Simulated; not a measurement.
# Preparing Al2O3 (R-3c) as a host crystal, part 2 of 2

Aim: the runs on the perfect crystal Al2O3 (R-3c) that a defect calculation needs first.

Plane-wave PAW DFT, PBEsol; relaxation of the defect-free supercell from its symmetric sites; PAW set soft_1 (the session's first sound run).

So far: The structure; Defect free supercell relaxed from its symmetric sites.

## 3. Defect free supercell relaxed from displaced atoms

This step: plane-wave PAW DFT, PBEsol; relaxation of the defect-free supercell from random displacements, a test of the host's stability; PAW set soft_1.

Input file pristine.rattled/input.yaml:

```yaml
crystal:
  lattice:
    - [4.7733053271, 2.7558691155, 8.6752450701]
    - [-4.7733053271, 2.7558691155, 8.6752450701]
    - [0.0, -5.5117382311, 8.6752450701]
  atoms:
    - { symbol: Al, position: [0.3239765989, 0.3239765989, 0.3239765989] }
    - { symbol: Al, position: [0.4260234011, 0.4260234011, 0.4260234011] }
    - { symbol: Al, position: [0.0739765989, 0.0739765989, 0.0739765989] }
    - { symbol: Al, position: [0.1760234011, 0.1760234011, 0.1760234011] }
    - { symbol: O, position: [0.2220841528, 0.0279158472, 0.375] }
    - { symbol: O, position: [0.4720841528, 0.125, 0.2779158472] }
    - { symbol: O, position: [0.0279158472, 0.375, 0.2220841528] }
    - { symbol: O, position: [0.375, 0.2220841528, 0.0279158472] }
    - { symbol: O, position: [0.125, 0.2779158472, 0.4720841528] }
    - { symbol: O, position: [0.2779158472, 0.4720841528, 0.125] }
    - { symbol: Al, position: [0.3239765989, 0.3239765989, 0.8239765989] }
    - { symbol: Al, position: [0.4260234011, 0.4260234011, 0.9260234011] }
    - { symbol: Al, position: [0.0739765989, 0.0739765989, 0.5739765989] }
    - { symbol: Al, position: [0.1760234011, 0.1760234011, 0.6760234011] }
    - { symbol: O, position: [0.2220841528, 0.0279158472, 0.875] }
    - { symbol: O, position: [0.4720841528, 0.125, 0.7779158473] }
    - { symbol: O, position: [0.0279158472, 0.375, 0.7220841528] }
    - { symbol: O, position: [0.375, 0.2220841528, 0.5279158472] }
    - { symbol: O, position: [0.125, 0.2779158472, 0.9720841528] }
    - { symbol: O, position: [0.2779158472, 0.4720841528, 0.625] }
    - { symbol: Al, position: [0.3239765989, 0.8239765989, 0.3239765989] }
    - { symbol: Al, position: [0.4260234011, 0.9260234011, 0.4260234011] }
    - { symbol: Al, position: [0.0739765989, 0.5739765989, 0.0739765989] }
    - { symbol: Al, position: [0.1760234011, 0.6760234011, 0.1760234011] }
    - { symbol: O, position: [0.2220841528, 0.5279158472, 0.375] }
    - { symbol: O, position: [0.4720841528, 0.625, 0.2779158472] }
    - { symbol: O, position: [0.0279158472, 0.875, 0.2220841528] }
    - { symbol: O, position: [0.375, 0.7220841528, 0.0279158472] }
    - { symbol: O, position: [0.125, 0.7779158473, 0.4720841528] }
    - { symbol: O, position: [0.2779158472, 0.9720841528, 0.125] }
    - { symbol: Al, position: [0.3239765989, 0.8239765989, 0.8239765989] }
    - { symbol: Al, position: [0.4260234011, 0.9260234011, 0.9260234011] }
    - { symbol: Al, position: [0.0739765989, 0.5739765989, 0.5739765989] }
    - { symbol: Al, position: [0.1760234011, 0.6760234011, 0.6760234011] }
    - { symbol: O, position: [0.2220841528, 0.5279158472, 0.875] }
    - { symbol: O, position: [0.4720841528, 0.625, 0.7779158473] }
    - { symbol: O, position: [0.0279158472, 0.875, 0.7220841528] }
    - { symbol: O, position: [0.375, 0.7220841528, 0.5279158472] }
    - { symbol: O, position: [0.125, 0.7779158473, 0.9720841528] }
    - { symbol: O, position: [0.2779158472, 0.9720841528, 0.625] }
    - { symbol: Al, position: [0.8239765989, 0.3239765989, 0.3239765989] }
    - { symbol: Al, position: [0.9260234011, 0.4260234011, 0.4260234011] }
    - { symbol: Al, position: [0.5739765989, 0.0739765989, 0.0739765989] }
    - { symbol: Al, position: [0.6760234011, 0.1760234011, 0.1760234011] }
    - { symbol: O, position: [0.7220841528, 0.0279158472, 0.375] }
    - { symbol: O, position: [0.9720841528, 0.125, 0.2779158472] }
    - { symbol: O, position: [0.5279158472, 0.375, 0.2220841528] }
    - { symbol: O, position: [0.875, 0.2220841528, 0.0279158472] }
    - { symbol: O, position: [0.625, 0.2779158472, 0.4720841528] }
    - { symbol: O, position: [0.7779158473, 0.4720841528, 0.125] }
    - { symbol: Al, position: [0.8239765989, 0.3239765989, 0.8239765989] }
    - { symbol: Al, position: [0.9260234011, 0.4260234011, 0.9260234011] }
    - { symbol: Al, position: [0.5739765989, 0.0739765989, 0.5739765989] }
    - { symbol: Al, position: [0.6760234011, 0.1760234011, 0.6760234011] }
    - { symbol: O, position: [0.7220841528, 0.0279158472, 0.875] }
    - { symbol: O, position: [0.9720841528, 0.125, 0.7779158473] }
    - { symbol: O, position: [0.5279158472, 0.375, 0.7220841528] }
    - { symbol: O, position: [0.875, 0.2220841528, 0.5279158472] }
    - { symbol: O, position: [0.625, 0.2779158472, 0.9720841528] }
    - { symbol: O, position: [0.7779158473, 0.4720841528, 0.625] }
    - { symbol: Al, position: [0.8239765989, 0.8239765989, 0.3239765989] }
    - { symbol: Al, position: [0.9260234011, 0.9260234011, 0.4260234011] }
    - { symbol: Al, position: [0.5739765989, 0.5739765989, 0.0739765989] }
    - { symbol: Al, position: [0.6760234011, 0.6760234011, 0.1760234011] }
    - { symbol: O, position: [0.7220841528, 0.5279158472, 0.375] }
    - { symbol: O, position: [0.9720841528, 0.625, 0.2779158472] }
    - { symbol: O, position: [0.5279158472, 0.875, 0.2220841528] }
    - { symbol: O, position: [0.875, 0.7220841528, 0.0279158472] }
    - { symbol: O, position: [0.625, 0.7779158473, 0.4720841528] }
    - { symbol: O, position: [0.7779158473, 0.9720841528, 0.125] }
    - { symbol: Al, position: [0.8239765989, 0.8239765989, 0.8239765989] }
    - { symbol: Al, position: [0.9260234011, 0.9260234011, 0.9260234011] }
    - { symbol: Al, position: [0.5739765989, 0.5739765989, 0.5739765989] }
    - { symbol: Al, position: [0.6760234011, 0.6760234011, 0.6760234011] }
    - { symbol: O, position: [0.7220841528, 0.5279158472, 0.875] }
    - { symbol: O, position: [0.9720841528, 0.625, 0.7779158473] }
    - { symbol: O, position: [0.5279158472, 0.875, 0.7220841528] }
    - { symbol: O, position: [0.875, 0.7220841528, 0.5279158472] }
    - { symbol: O, position: [0.625, 0.7779158473, 0.9720841528] }
    - { symbol: O, position: [0.7779158473, 0.9720841528, 0.625] }
basis:
  ecutwfc: 420
  xc_grid: 2
hamiltonian:
  xc: pbesol
  pseudopotentials: { kind: paw, paw: { folder: soft_1 }, xc_functional: pbe }
kpoints:
  mp_grid: { grid: [1, 1, 1], shift: [0.25, 0.25, 0.25] }
scf:
  occupations: { method: fermi_dirac, width: 0.01 }
  max_iter: 80
output:
  forces: true
relax:
  f_tol: 0.01
  max_steps: 120
  random_displacement: { amplitude: 0.08, seed: 5343 }
checkpoint:
  write: "../pristine.rattled.run"
  compress: false
  write_wavefunctions: false
  write_every: 100000
```

Command:

```bash
> dft run input.yaml --threads 4 --pin off --max-ram 7536MiB --backend cpu --events-out ev --progress --plain --runs-dir out
```

Numbers of over 12 decimals in the logs are rounded to 6 here.

Output:

```text
[...]
Crystal: 80 atoms, lattice volume = 684.717 Å³
Basis set: ecut = 420 eV, 13355 PW (Γ), exchange–correlation on 144×144×144 points (8 copies of the dense FFT grid, shifted against one another)
Bands: 272, of which v1, the nominal top of the filled ones, is band 192 counted from 1 (191 counted from 0)
Symmetry: 1 space group operations
k-points: 1
[...]
SCF iter   1: F=—  HF=-43853.146771 eV  |F-HF|=—  |Δ(HF+E_count)|=         —  Δρ=1.20e-1  dr2=9.37e1  ethr=3.10e-3  ⟨swp⟩=7.0  Hψ=1267  notcnv=0  defer=25
[...]
SCF iter   9: F=-43826.212973 eV  HF=-43826.212973 eV  |F-HF|=4.78e-9  |Δ(HF+E_count)|=   1.06e-6  Δρ=5.17e-6  dr2=1.23e-7  ethr=6.51e-10  ⟨swp⟩=4.0  Hψ=771  notcnv=0
SCF 1 converged in 9 iterations: F = -43826.212973 eV  dr2 = 1.23e-7
[...]
relax step   1: F+E_penalty+E_count = -43826.21297290 eV  Δ(F+E_penalty+E_count) = +0.000e0 eV  max|allowed force component| = 2.590e0 eV/Å  Δτ_max = 0.0000 Å  (9 SCF iters, dr2 threshold 2.50e-6 eV, accepted)
[... the SCF cycles and remarks between the steps are left out from here to the last step ...]
relax step   2: F+E_penalty+E_count = -43829.20488913 eV  Δ(F+E_penalty+E_count) = -2.992e0 eV  max|allowed force component| = 1.707e0 eV/Å  Δτ_max = 0.0715 Å  (6 SCF iters, dr2 threshold 1.00e-4 eV, accepted)
relax step   3: F+E_penalty+E_count = -43830.84955747 eV  Δ(F+E_penalty+E_count) = -1.645e0 eV  max|allowed force component| = 2.344e-2 eV/Å  Δτ_max = 0.0805 Å  (6 SCF iters, dr2 threshold 1.00e-4 eV, accepted)
relax step   4: F+E_penalty+E_count = -43830.84956224 eV  Δ(F+E_penalty+E_count) = -4.770e-6 eV  max|allowed force component| = 2.359e-2 eV/Å  Δτ_max = 0.0000 Å  (4 SCF iters, accepted)
SCF iter   1: F=—  HF=-43830.849584 eV  |F-HF|=—  |Δ(HF+E_count)|=         —  Δρ=1.84e-4  dr2=1.90e-4  ethr=1.04e-6  ⟨swp⟩=2.0  Hψ=514  notcnv=0  defer=76
[...]
SCF iter   5: F=-43830.849984 eV  HF=-43830.849984 eV  |F-HF|=5.22e-9  |Δ(HF+E_count)|=   1.46e-8  Δρ=1.53e-6  dr2=1.20e-8  ethr=2.60e-11  ⟨swp⟩=4.0  Hψ=687  notcnv=0
SCF 5 converged in 5 iterations: F = -43830.849984 eV  dr2 = 1.20e-8
relax step   5: F+E_penalty+E_count = -43830.84998405 eV  Δ(F+E_penalty+E_count) = -4.218e-4 eV  max|allowed force component| = 9.050e-4 eV/Å  Δτ_max = 0.0028 Å  (5 SCF iters, accepted)
SCF converged after 5 iterations
Free energy (F): -43830.849984 eV
[...]
Internal energy: -43830.849984 eV  (E = F + TS)
E sigma→0 (E₀):  -43830.849984 eV
Fermi energy:    10.655731 eV
[...]
--- Forces (eV/Å), atoms counted from 1 ---
  atom   1  Al     0.00047662    -0.00016770     0.00022343
  atom   2  Al     0.00006514     0.00023019     0.00008493
  atom   3  Al    -0.00016253    -0.00036660    -0.00033903
  atom   4  Al    -0.00056042     0.00030660     0.00002920
  atom   5  O     -0.00010296    -0.00024732     0.00030450
  atom   6  O      0.00009182    -0.00009072     0.00032597
  atom   7  O     -0.00020220    -0.00015979     0.00016103
  atom   8  O      0.00033306    -0.00004486     0.00026216
  atom   9  O     -0.00021716     0.00020095    -0.00016055
  atom  10  O      0.00006775     0.00022322    -0.00000205
  atom  11  Al     0.00001623     0.00015481    -0.00063841
  atom  12  Al    -0.00058868    -0.00031256    -0.00016857
  atom  13  Al     0.00009549     0.00013662    -0.00090472
  atom  14  Al    -0.00018725    -0.00040941     0.00018453
  atom  15  O      0.00007804     0.00007934    -0.00030829
  atom  16  O     -0.00006480    -0.00011325    -0.00002684
  atom  17  O      0.00014025     0.00047165    -0.00003818
  atom  18  O      0.00029914     0.00007610    -0.00016828
  atom  19  O      0.00018748    -0.00014550     0.00042789
  atom  20  O      0.00031008     0.00016222     0.00018375
  atom  21  Al     0.00002639    -0.00007690    -0.00039830
  atom  22  Al     0.00011870    -0.00012323    -0.00022357
  atom  23  Al    -0.00006937     0.00007259    -0.00041927
  atom  24  Al    -0.00004090     0.00004061    -0.00003084
  atom  25  O     -0.00030158     0.00029134     0.00024928
  atom  26  O     -0.00000104    -0.00016530     0.00009725
  atom  27  O     -0.00007792    -0.00025461    -0.00039845
  atom  28  O     -0.00013650    -0.00004494     0.00000293
  atom  29  O      0.00002522    -0.00018890     0.00021621
  atom  30  O      0.00020767     0.00017385    -0.00002704
  atom  31  Al    -0.00006854     0.00004444     0.00004894
  atom  32  Al     0.00003356     0.00005893     0.00019494
  atom  33  Al    -0.00034876    -0.00025705    -0.00032957
  atom  34  Al    -0.00042262     0.00033744     0.00031834
  atom  35  O      0.00032799     0.00001325     0.00068075
  atom  36  O      0.00002204     0.00000922     0.00002391
  atom  37  O      0.00028042     0.00004206     0.00048369
  atom  38  O      0.00011422     0.00012755     0.00033328
  atom  39  O      0.00003246    -0.00024567     0.00008256
  atom  40  O      0.00034877     0.00008405     0.00008728
  atom  41  Al    -0.00022675     0.00011856    -0.00057269
  atom  42  Al    -0.00014156     0.00025510    -0.00008398
  atom  43  Al     0.00027527     0.00016007    -0.00003323
  atom  44  Al     0.00024045    -0.00040870     0.00002537
  atom  45  O     -0.00032298     0.00005145    -0.00015355
  atom  46  O      0.00021748     0.00002908    -0.00030815
  atom  47  O     -0.00007097    -0.00025815     0.00021586
  atom  48  O     -0.00026347    -0.00005351    -0.00000965
  atom  49  O      0.00003324    -0.00015034    -0.00033940
  atom  50  O     -0.00017664     0.00003309    -0.00016847
  atom  51  Al    -0.00040852     0.00026458    -0.00033128
  atom  52  Al     0.00018558     0.00009160     0.00074613
  atom  53  Al    -0.00036959     0.00015228    -0.00008021
  atom  54  Al     0.00050207     0.00015463    -0.00031424
  atom  55  O      0.00001891    -0.00024305     0.00055784
  atom  56  O     -0.00022803    -0.00001578     0.00039581
  atom  57  O     -0.00035953     0.00023674     0.00040039
  atom  58  O      0.00005001    -0.00011077     0.00026702
  atom  59  O      0.00007964     0.00016741     0.00049571
  atom  60  O      0.00012179    -0.00002178    -0.00011638
  atom  61  Al     0.00035693     0.00030336    -0.00005240
  atom  62  Al     0.00013827     0.00023998     0.00017426
  atom  63  Al     0.00031655     0.00041472    -0.00021460
  atom  64  Al     0.00004286    -0.00017790    -0.00013003
  atom  65  O      0.00009269    -0.00003910     0.00019084
  atom  66  O     -0.00000151    -0.00014566    -0.00003727
  atom  67  O     -0.00010729    -0.00006427     0.00049102
  atom  68  O     -0.00011636     0.00014903     0.00020438
  atom  69  O     -0.00027049     0.00032756    -0.00005624
  atom  70  O     -0.00036531    -0.00008231     0.00020351
  atom  71  Al    -0.00029891    -0.00068204    -0.00065199
  atom  72  Al    -0.00002642    -0.00002412    -0.00024628
  atom  73  Al     0.00024100    -0.00022838    -0.00001431
  atom  74  Al     0.00024628     0.00018025    -0.00043820
  atom  75  O      0.00012088    -0.00009180    -0.00037705
  atom  76  O      0.00037705     0.00017691     0.00000119
  atom  77  O      0.00001380    -0.00031696     0.00002073
  atom  78  O     -0.00009254    -0.00032578     0.00002925
  atom  79  O     -0.00002086     0.00008746    -0.00012178
  atom  80  O      0.00005208    -0.00007135     0.00002686
  max |Σ_I F_I| component: 1.96e-5 eV/Å
--- Relaxed structure (5 steps of the walk, 5 accepted, 0 SCFs on fresh bases) ---
  F+E_penalty+E_count = -43830.84998405 eV   max|allowed force component| = 9.050e-4 eV/Å
  atoms:
    - { symbol: Al, position: [0.324028, 0.324054, 0.324918] }
    - { symbol: Al, position: [0.426087, 0.426104, 0.426984] }
    - { symbol: Al, position: [0.074034, 0.074054, 0.074919] }
    - { symbol: Al, position: [0.176088, 0.176102, 0.176986] }
    - { symbol: O, position: [0.222103, 0.028034, 0.375954] }
    - { symbol: O, position: [0.472099, 0.125080, 0.278905] }
    - { symbol: O, position: [0.028020, 0.375076, 0.222996] }
    - { symbol: O, position: [0.375055, 0.222123, 0.028908] }
    - { symbol: O, position: [0.125060, 0.278034, 0.472999] }
    - { symbol: O, position: [0.278015, 0.472122, 0.125949] }
    - { symbol: Al, position: [0.324025, 0.324050, 0.824929] }
    - { symbol: Al, position: [0.426093, 0.426107, 0.926977] }
    - { symbol: Al, position: [0.074030, 0.074050, 0.574928] }
    - { symbol: Al, position: [0.176094, 0.176108, 0.676978] }
    - { symbol: O, position: [0.222105, 0.028037, 0.875950] }
    - { symbol: O, position: [0.472102, 0.125080, 0.778908] }
    - { symbol: O, position: [0.028012, 0.375077, 0.722998] }
    - { symbol: O, position: [0.375061, 0.222123, 0.528908] }
    - { symbol: O, position: [0.125054, 0.278036, 0.972993] }
    - { symbol: O, position: [0.278010, 0.472120, 0.625955] }
    - { symbol: Al, position: [0.324031, 0.824048, 0.324925] }
    - { symbol: Al, position: [0.426086, 0.926110, 0.426981] }
    - { symbol: Al, position: [0.074033, 0.574048, 0.074924] }
    - { symbol: Al, position: [0.176087, 0.676111, 0.176981] }
    - { symbol: O, position: [0.222102, 0.528029, 0.375953] }
    - { symbol: O, position: [0.472101, 0.625077, 0.278909] }
    - { symbol: O, position: [0.028020, 0.875082, 0.222992] }
    - { symbol: O, position: [0.375060, 0.722122, 0.028908] }
    - { symbol: O, position: [0.125060, 0.778033, 0.472991] }
    - { symbol: O, position: [0.278015, 0.972123, 0.125953] }
    - { symbol: Al, position: [0.324031, 0.824049, 0.824923] }
    - { symbol: Al, position: [0.426089, 0.926108, 0.926981] }
    - { symbol: Al, position: [0.074032, 0.574048, 0.574922] }
    - { symbol: Al, position: [0.176085, 0.676102, 0.676982] }
    - { symbol: O, position: [0.222096, 0.528034, 0.875952] }
    - { symbol: O, position: [0.472101, 0.625079, 0.778910] }
    - { symbol: O, position: [0.028012, 0.875079, 0.722991] }
    - { symbol: O, position: [0.375055, 0.722120, 0.528910] }
    - { symbol: O, position: [0.125061, 0.778036, 0.972991] }
    - { symbol: O, position: [0.278014, 0.972123, 0.625953] }
    - { symbol: Al, position: [0.824034, 0.324051, 0.324926] }
    - { symbol: Al, position: [0.926088, 0.426108, 0.426986] }
    - { symbol: Al, position: [0.574026, 0.074048, 0.074922] }
    - { symbol: Al, position: [0.676088, 0.176109, 0.176977] }
    - { symbol: O, position: [0.722103, 0.028035, 0.375950] }
    - { symbol: O, position: [0.972102, 0.125081, 0.278911] }
    - { symbol: O, position: [0.528016, 0.375078, 0.222991] }
    - { symbol: O, position: [0.875060, 0.222118, 0.028908] }
    - { symbol: O, position: [0.625060, 0.278040, 0.472995] }
    - { symbol: O, position: [0.778018, 0.472120, 0.125955] }
    - { symbol: Al, position: [0.824034, 0.324043, 0.824925] }
    - { symbol: Al, position: [0.926080, 0.426110, 0.926982] }
    - { symbol: Al, position: [0.574035, 0.074048, 0.574923] }
    - { symbol: Al, position: [0.676083, 0.176114, 0.676982] }
    - { symbol: O, position: [0.722100, 0.028035, 0.875949] }
    - { symbol: O, position: [0.972103, 0.125074, 0.778909] }
    - { symbol: O, position: [0.528013, 0.375080, 0.722996] }
    - { symbol: O, position: [0.875058, 0.222124, 0.528910] }
    - { symbol: O, position: [0.625060, 0.278031, 0.972992] }
    - { symbol: O, position: [0.778015, 0.472123, 0.625955] }
    - { symbol: Al, position: [0.824026, 0.824051, 0.324926] }
    - { symbol: Al, position: [0.926089, 0.926109, 0.426979] }
    - { symbol: Al, position: [0.574026, 0.574051, 0.074930] }
    - { symbol: Al, position: [0.676092, 0.676108, 0.176977] }
    - { symbol: O, position: [0.722102, 0.528038, 0.375951] }
    - { symbol: O, position: [0.972103, 0.625080, 0.278908] }
    - { symbol: O, position: [0.528014, 0.875077, 0.222994] }
    - { symbol: O, position: [0.875062, 0.722120, 0.028908] }
    - { symbol: O, position: [0.625056, 0.778034, 0.472999] }
    - { symbol: O, position: [0.778016, 0.972117, 0.125953] }
    - { symbol: Al, position: [0.824035, 0.824055, 0.824916] }
    - { symbol: Al, position: [0.926089, 0.926105, 0.926983] }
    - { symbol: Al, position: [0.574028, 0.574054, 0.574921] }
    - { symbol: Al, position: [0.676089, 0.676108, 0.676986] }
    - { symbol: O, position: [0.722100, 0.528037, 0.875957] }
    - { symbol: O, position: [0.972095, 0.625082, 0.778908] }
    - { symbol: O, position: [0.528018, 0.875080, 0.722992] }
    - { symbol: O, position: [0.875061, 0.722122, 0.528905] }
    - { symbol: O, position: [0.625060, 0.778037, 0.972995] }
    - { symbol: O, position: [0.778016, 0.972125, 0.625948] }
```

Wall time 35 s (4 threads of Arm Neoverse V1, shared host); peak memory 1.2 GiB; 2.2 min of CPU time.

The steps of the relaxation:

```tsv
step	energy less that of the first step (eV)	largest force component (eV/Å)
1	0.0000	2.5901
2	-2.9919	1.7068
3	-4.6366	0.0234
4	-4.6366	0.0236
5	-4.6370	0.0009
```

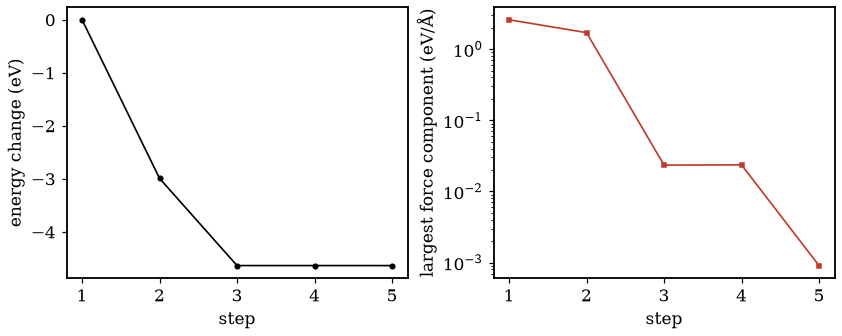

Energy and largest force along the relaxation.

The relaxation ends 58 meV an atom lower than the displaced start, with a largest force component of 9.0e-4 eV/Å.

## 4. Results

- supercell relaxed in its symmetry less the displaced and relaxed one: 0.000 eV

The energy fell by 4.637 eV from the randomly displaced start; the atoms end within 0.005 Å of the sites as typed, once the mean shift is taken out. The displaced cell ends within 0.01 eV of the symmetric one relaxed in its symmetry, so no lower structure shows in this supercell. All at zero temperature.

[Logs are printed without paths, hosts, clocks, repeated set-up lines and the standing remarks that a program may print on its own settings, such as how far it seeks lower states.]

[Hosts, paths, dates, database ids (printed as entryN), source tags and the programs' standing remarks are cut or masked in the printed files.]

[Runs of the host that timed out are not shown.]

[For some hosts the program warned that the k-mesh of the response run may be too coarse for force constants and the static dielectric constant; such warnings are not always shown.]
